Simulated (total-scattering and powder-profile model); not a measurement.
# A simulated diffractometer scan of MnCuAs

MnCuAs (space group P4/nmm, No. 129), a = 3.699 Å and c = 6.408 Å (computed by DFT). The scan is simulated, not measured: kinematic lines for Co Kα₁ and Kα₂ radiation, an instrument's peak width, crystallites of 100 nm and a microstrain of 0.02 %, a background and counting noise; each point is the mean of nine steps.

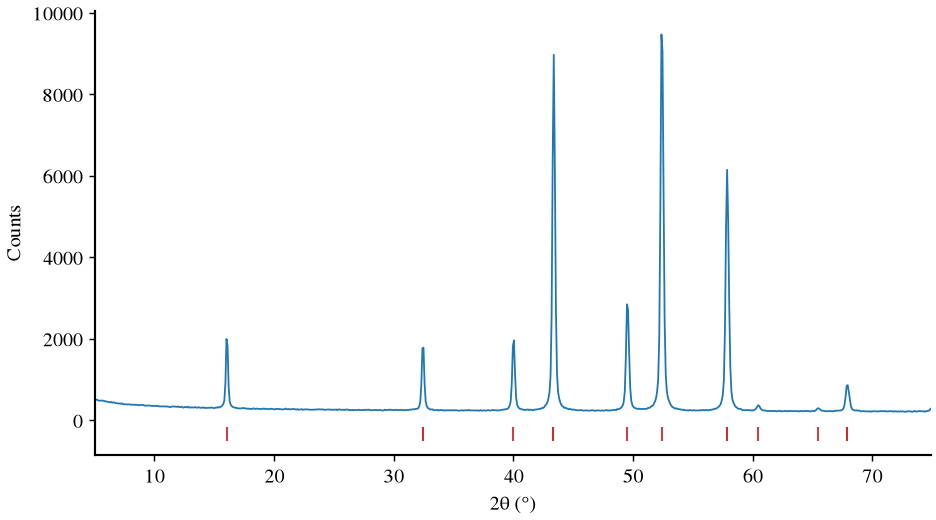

The ticks mark the lines that reach 0.4 % of the strongest. Of the 11 that reach 3 % of the strongest, eight form maxima of their own and three merge with neighbours. The highest peak, at 52.41°, is (112) with d = 2.026 Å. Kα₂ sets a second peak of half the height beside each line, 0.14° higher for (200) at 57.8°, where a line is 0.22° wide, so that the two merge.
